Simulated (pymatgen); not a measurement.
# Site occupancy in a powder pattern: Li for Rb in RbMo₃S₃

RbMo₃S₃, hexagonal, space group P6₃/m (No. 176); a = 9.091 Å and c = 4.427 Å (computed by DFT). Kinematic patterns for neutrons of 2.0775 Å, with 50 % of the Rb atoms replaced at random by Li. Each pattern is scaled to its strongest line.

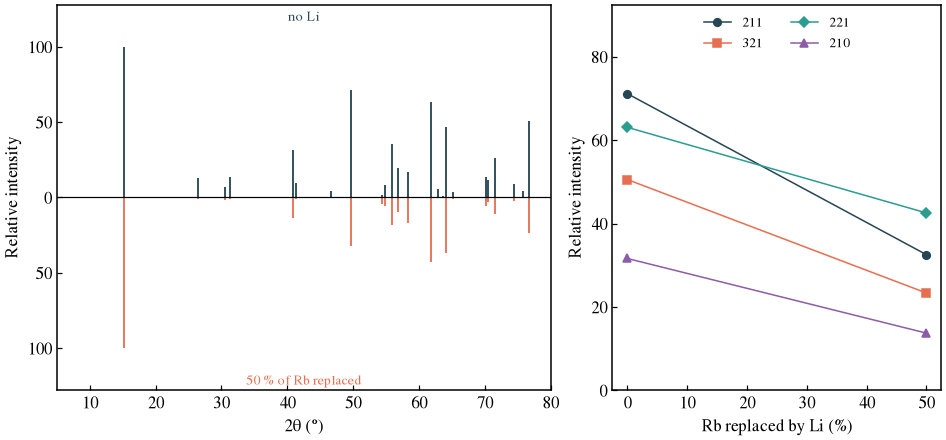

(211) at 49.74° changes most, from 71 % of the strongest line to 33 %. For neutrons Rb has a scattering length of 7.1 fm and Li one of −1.9 fm, so the site's average goes to 2.6 fm. The cell was kept fixed, so the lines stay where they are; in a real solid solution the lattice constants would change too and shift them. Whether RbMo₃S₃ takes this structure at room conditions isn't tested here.

Wall times of the underlying runs (pymatgen, neutron powder pattern, RbMo3S3): 2 runs, 1.3 s each, on 1 thread of Arm Neoverse V2, shared host.
